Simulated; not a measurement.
## How TiO2 (Rutile) absorbs and reflects light

What colour and refractive index does TiO2 (Rutile) have at this level of theory?

Calculated with an electronic-structure code; DFT, PBE, plane-wave PAW, default files, scalar-relativistic, independent-particle optical response without local fields.

**Measured values to reproduce.**

For TiO2, rutile (bulk crystal), “Polaron-induced phonon localization and stiffening in rutile TiO2” (2016, arxiv:1612.05679) quotes earlier work: band gap (experimental band gap, quoted) 3.03 eV [literature value quoted in passing in the theory discussion; measurement method and …].

### Step 1. Starting point

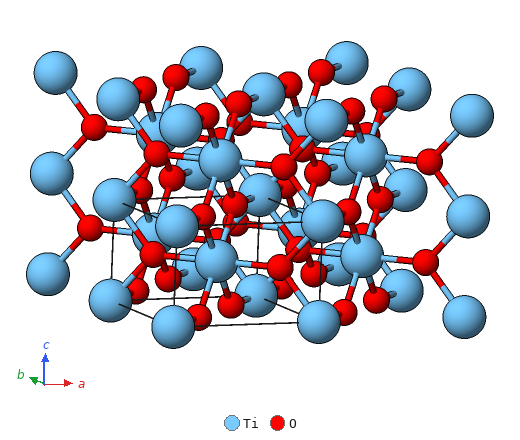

Start, viewed slightly off an axis; titanium blue, oxygen red. 2×2×2 cells are drawn. Some periodic images of atoms are drawn too.

As a file:

```cif
data_structure
_symmetry_space_group_name_H-M 'P4_2/mnm'
_symmetry_Int_Tables_number 136
_cell_length_a 4.5922
_cell_length_b 4.5922
_cell_length_c 2.9574
_cell_angle_alpha 90.000
_cell_angle_beta 90.000
_cell_angle_gamma 90.000
_cell_volume 62.37
loop_
_atom_site_label
_atom_site_type_symbol
_atom_site_symmetry_multiplicity
_atom_site_Wyckoff_symbol
_atom_site_fract_x
_atom_site_fract_y
_atom_site_fract_z
_atom_site_occupancy
Ti1 Ti 2 a 0.50000 0.50000 0.50000 1
O1 O 4 f 0.80496 0.19504 0.50000 1
```

### Step 2. Ground state and bands

First the ground state: is it a metal or has it a gap?

This step: DFT, PBE, plane-wave PAW, default files, scalar-relativistic, ground state.

input.yaml

```yaml
crystal:
  lattice:
    - [4.5922, 0.0, 0.0]
    - [0.0, 4.5922, 0.0]
    - [0.0, 0.0, 2.9574]
  atoms:
    - { symbol: Ti, position: [0.5, 0.5, 0.5] }
    - { symbol: Ti, position: [0.0, 0.0, 0.0] }
    - { symbol: O, position: [0.80496, 0.19504, 0.5] }
    - { symbol: O, position: [0.69504, 0.69504, 0.0] }
    - { symbol: O, position: [0.19504, 0.80496, 0.5] }
    - { symbol: O, position: [0.30496, 0.30496, 0.0] }
kpoints:
  mp_grid: { grid: [5, 5, 8] }
  band_path:
    path:
      - [[0.0, 0.0, 0.0], [0.0, 0.5, 0.0], [0.5, 0.5, 0.0], [0.0, 0.0, 0.0], [0.0, 0.0, 0.5], [0.0, 0.5, 0.5], [0.5, 0.5, 0.5], [0.0, 0.0, 0.5]]
      - [[0.0, 0.5, 0.0], [0.0, 0.5, 0.5]]
      - [[0.5, 0.5, 0.0], [0.5, 0.5, 0.5]]
    npoints: 6
scf:
  occupations: { method: fermi_dirac, width: 0.05 }
  n_extra_bands: 10
hamiltonian:
  xc: pbe
  pseudopotentials: { kind: paw }
output:
  forces: true
  stress: true
  populations: true
  write_bands: true
  write_density: true
  write_potential: true
  elf: true
  volumetric_format: npy
```

The run is started by

```
dft run input.yaml --threads 4 --pin off --max-ram 8192MiB --backend cpu --events-out ev --progress --plain --runs-dir out
```

Numbers of over 12 decimals in the logs are rounded to 6 here.

The program printed:

```text
scf.n_extra_bands = 10 over 24 filled bands (N_el = 48.0): the run solves 34 bands
Engine: dft, aarch64-unknown-linux-gnu
Pseudopotentials: kind: paw
Pseudopotential: Ti, paw, valence charge 12, recommended cutoff 420 eV (normal), Ti.paw
Pseudopotential: O, paw, valence charge 6, recommended cutoff 420 eV (normal), O.paw
Functional definition: PBE
  parameter kappa = 0.804
  parameter beta = 0.066725
  exchange = pbe_x(kappa = kappa, mu = beta*pi^2/3)
  correlation = pbe_c(beta = beta)
Crystal: 6 atoms, lattice volume = 62.367 Å³
Basis set: ecut = 420 eV, 1217 PW (Γ), exchange–correlation on 64×64×40 points (8 copies of the dense FFT grid, shifted against one another)
Bands: 34, of which v1, the nominal top of the filled ones, is band 24 counted from 1 (23 counted from 0)
Symmetry: 16 space group operations
Space group: P42/mnm (ITA 136), of the structure as read, at distance tolerance 4.0e-5 Å
k-points: 30 of 200
Non-local potential: Ti, projectors of the file, l = 0: 3, l = 1: 2, l = 2: 3, l = 3: 1
Non-local potential: O, projectors of the file, l = 0: 2, l = 1: 2, l = 2: 1
PAW form: soft (Blöchl's): semilocal exchange-correlation on the pseudo side does not see the compensation charge
PAW one-centre angular grid: Ti, 590 points (default); XC on 64 Gauss nodes
PAW one-centre angular grid: O, 110 points (default); XC on 64 Gauss nodes
Initial density: superposition of atomic densities (neutral atoms: chi_scale 0, normalization atom), corrected by the library's trained network
Initial wavefunctions: pseudopotential atomic-orbital guess
Functional: x = pbe(κ = 0.804, μ = 0.219515), c = pbe(β = 0.066725)
SCF iter   1: F=—  HF=-7277.277928 eV  |F-HF|=—  |Δ(HF+E_count)|=         —  Δρ=2.15e-3  dr2=1.75e-3  ethr=1.77e-3  ⟨swp⟩=5.9  Hψ=4317  notcnv=0  defer=10
preconditioner: auto → Resta (q_TF=auto, 2.612 Å⁻¹)  ε∞=7.3  [insulator: Δε(μ)=1.877 eV  Ē_g=10.633 eV  σ=0.050 eV  W_gap=1.00  n_scr=18 (ndim 8)  ℏωp=26.6 eV  f_vac=0.017  D(μ)=0.00/eV (n_scr^D=0)  ε∞_Penn≈7.3]
SCF iter   2: F=—  HF=-7277.278699 eV  |F-HF|=—  |Δ(HF+E_count)|=   7.71e-4  Δρ=1.31e-3  dr2=5.75e-4  ethr=3.64e-6  ⟨swp⟩=2.5  Hψ=1952  notcnv=0  defer=17
SCF iter   3: F=—  HF=-7277.278932 eV  |F-HF|=—  |Δ(HF+E_count)|=   2.33e-4  Δρ=6.48e-4  dr2=1.50e-4  ethr=1.20e-6  ⟨swp⟩=2.4  Hψ=1451  notcnv=0  defer=17
SCF iter   4: F=—  HF=-7277.279074 eV  |F-HF|=—  |Δ(HF+E_count)|=   1.42e-4  Δρ=2.36e-4  dr2=2.45e-5  ethr=3.13e-7  ⟨swp⟩=2.7  Hψ=1378  notcnv=0  defer=17
SCF iter   5: F=—  HF=-7277.279071 eV  |F-HF|=—  |Δ(HF+E_count)|=   3.60e-6  Δρ=4.89e-5  dr2=1.45e-6  ethr=5.11e-8  ⟨swp⟩=2.1  Hψ=1279  notcnv=0  defer=17
SCF iter   6: F=-7277.279071 eV  HF=-7277.279071 eV  |F-HF|=2.90e-8  |Δ(HF+E_count)|=   6.98e-7  Δρ=7.60e-6  dr2=5.57e-8  ethr=2.08e-10  ⟨swp⟩=9.9  Hψ=6425  notcnv=0
SCF 1 converged in 6 iterations: F = -7277.279071 eV  dr2 = 5.57e-8
  greatest PAW one-centre occupation: 0.999 electrons in one spin orbital (limit 2), on the Ti atom at site 1 (counted from 0), in its partial waves of l = 0
NSCF: frozen V_eff on 57 k-points
SCF converged after 6 iterations
Free energy (F): -7277.279071 eV
Harris-Foulkes:  -7277.279071 eV  (|F-HF|=2.90e-8)
Internal energy: -7277.279071 eV  (E = F + TS)
E sigma→0 (E₀):  -7277.279071 eV
Fermi energy:    10.070483 eV
--- Per-component energies (eV) ---
  E_band       = -390.223253
  E_kinetic    = 1247.544405
  E_local      = -3084.276200  (includes V_loc(G=0)·N_el)
  E_nonlocal   = 196.440363
  E_hartree    = 1175.041812
  E_xc         = -492.947677
  E_vxc        = -624.336572  (∫ρ·V_xc dr)
  E_paw        = -2721.997044  (= ΣΔE_a)
  E_vpaw       = -475.681191  (= ΣTr[D̂ρ^β])
  E_aug_tail   = 0.010093  (compensation charges beyond the density's cutoff)
  E_ewald      = -3597.094824
  E_smearing   = -0.000000  (= −TS)
  E_closure    = 0.000000  (closes the sum)
  Σ components = -7277.279071   (vs F -7277.279071, Δ=0.00e0)
--- Forces (eV/Å), atoms counted from 1 ---
  atom   1  Ti     0.00000000     0.00000000     0.00000000
  atom   2  Ti     0.00000000    -0.00000000     0.00000000
  atom   3  O     -0.06998327     0.06998327     0.00000000
  atom   4  O      0.06998327     0.06998327     0.00000000
  atom   5  O      0.06998327    -0.06998327     0.00000000
  atom   6  O     -0.06998327    -0.06998327     0.00000000
  max |Σ_I F_I| component: 2.78e-17 eV/Å
--- Stress (GPa, compression-positive) ---
        5.654600       0.000000       0.000000
        0.000000       5.654600       0.000000
        0.000000       0.000000       4.847146
  P = ⅓ Tr σ = 5.3854 GPa (53.854 kbar)
--- Band table (eV; the first three rows and the last of 30) ---
  k-point 0: bands = [... 20 lower, 8.4502, 8.7088, 8.7088, 9.1483, 11.0460, 11.3542, 11.5790, 11.6685, ... 6 higher]
  k-point 1: bands = [... 20 lower, 7.8291, 8.4000, 8.4000, 9.0697, 11.4123, 11.4795, 11.4934, 11.8687, ... 6 higher]
  k-point 2: bands = [... 20 lower, 7.3750, 7.6758, 7.6758, 8.6839, 11.3985, 11.7251, 12.0037, 12.3049, ... 6 higher]
  k-point 29: bands = [... 20 lower, 7.7590, 7.8435, 8.3252, 8.4394, 11.4398, 11.7946, 12.3499, 12.3759, ... 6 higher]
--- Löwdin populations: 6 sites ---
  site symbol       q [e]
     0     Ti     10.6325
     1     Ti     10.6325
     2      O      6.6445
     3      O      6.6445
     4      O      6.6445
     5      O      6.6445
  spilling = 0.003273 (of n_electrons = 48.000000)
```

Wall time 1.8 s (4 threads of Arm Neoverse V1, shared host); peak memory 0.38 GiB; 6.4 s of CPU time.

Numbers from this step:

```
free energy                  : -7277.2791 eV
Fermi energy                 : 10.07 eV
gap by band count            : 1.898 eV
electrons                    : 48
symmetry operations          : 16
pressure                     : 5.385 GPa
gap on the k-mesh            : 1.898 eV
volume                       : 62.37 Å³
gap on the path              : 1.898 eV
least direct gap on the path : 1.898 eV
```

There is a gap, 1.90 eV on the path, so no carriers' term is needed. The cell is left with a pressure of 5.4 GPa and forces up to 0.10 eV/Å, as it stands unrelaxed at this level.

The electronic bands at the labelled points (eV, zero at the Fermi level; v1 is the highest filled band, c1 the lowest empty one):

```csv
point,v4,v3,v2,v1,c1,c2,c3,c4
Γ,-1.62,-1.36,-1.36,-0.92,0.98,1.28,1.51,1.60
X,-2.56,-2.56,-1.67,-1.67,1.65,1.65,2.12,2.12
M,-2.22,-2.22,-1.97,-1.97,1.02,1.02,1.62,1.62
Γ,-1.62,-1.36,-1.36,-0.92,0.98,1.28,1.51,1.60
Z,-3.28,-3.28,-2.34,-2.34,2.06,2.06,2.26,2.26
R,-2.96,-2.96,-1.95,-1.95,1.01,1.01,2.29,2.29
A,-2.20,-2.20,-1.59,-1.59,1.69,1.69,2.31,2.31
Z,-3.28,-3.28,-2.34,-2.34,2.06,2.06,2.26,2.26
jump to X,-2.56,-2.56,-1.67,-1.67,1.65,1.65,2.12,2.12
R,-2.96,-2.96,-1.95,-1.95,1.01,1.01,2.29,2.29
jump to M,-2.22,-2.22,-1.97,-1.97,1.02,1.02,1.62,1.62
A,-2.20,-2.20,-1.59,-1.59,1.69,1.69,2.31,2.31
```

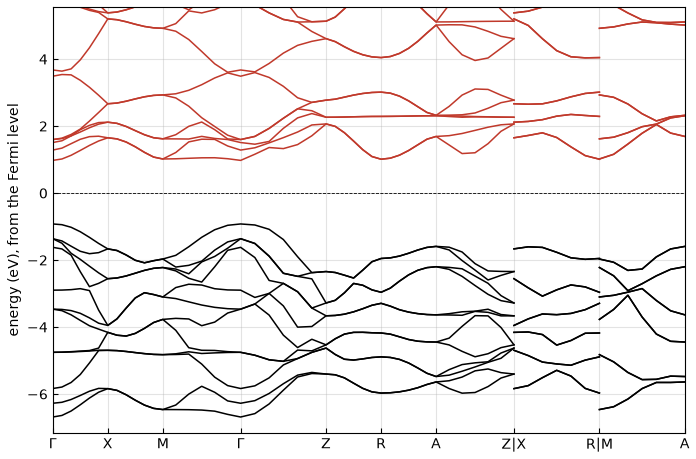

Electronic bands along the path; lines of filled and empty bands in two colours.

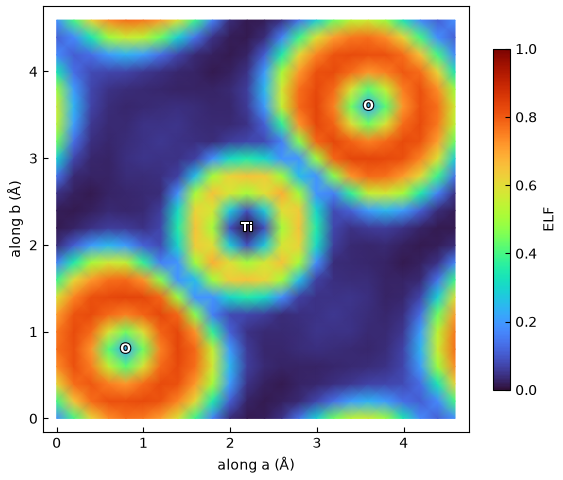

ELF in the ab plane at fractional z = 0.000, with atoms of Ti and O within 0.2 Å of it. It is the smooth field of the valence electrons, not physical close to the nuclei. The map starts off the cell's origin, so that atoms lie inside it.

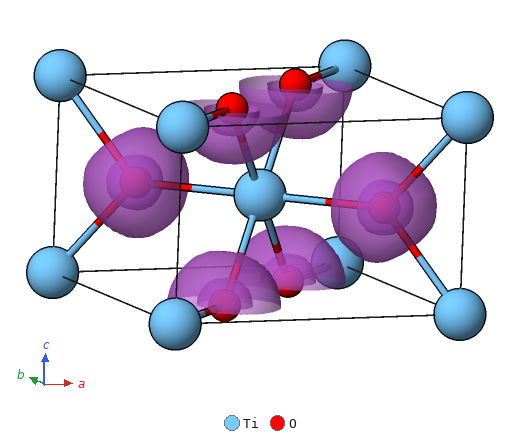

Surface of ELF = 0.75.

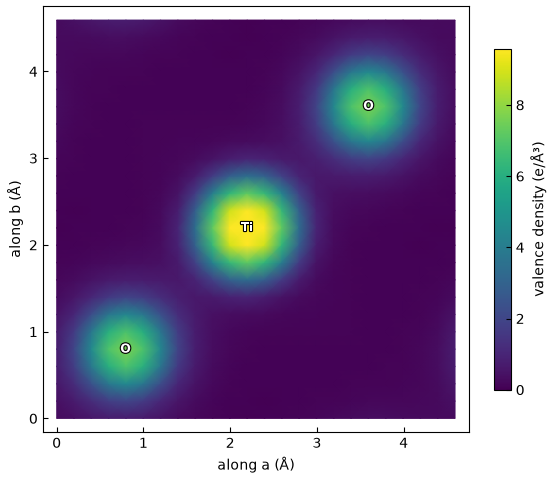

Valence density in the ab plane at fractional z = 0.000, with atoms of Ti and O within 0.2 Å of it. It is the smooth field of the valence electrons, not physical close to the nuclei. The map starts off the cell's origin, so that atoms lie inside it.

(Continued in part 2 of 2.)

[Logs are printed without paths, hosts, clocks, repeated set-up lines and the standing remarks that a program may print on its own settings, such as how far it seeks lower states.]

[Hosts, paths, dates, database ids (printed as entryN), source tags and the programs' standing remarks are cut or masked in the printed files.]
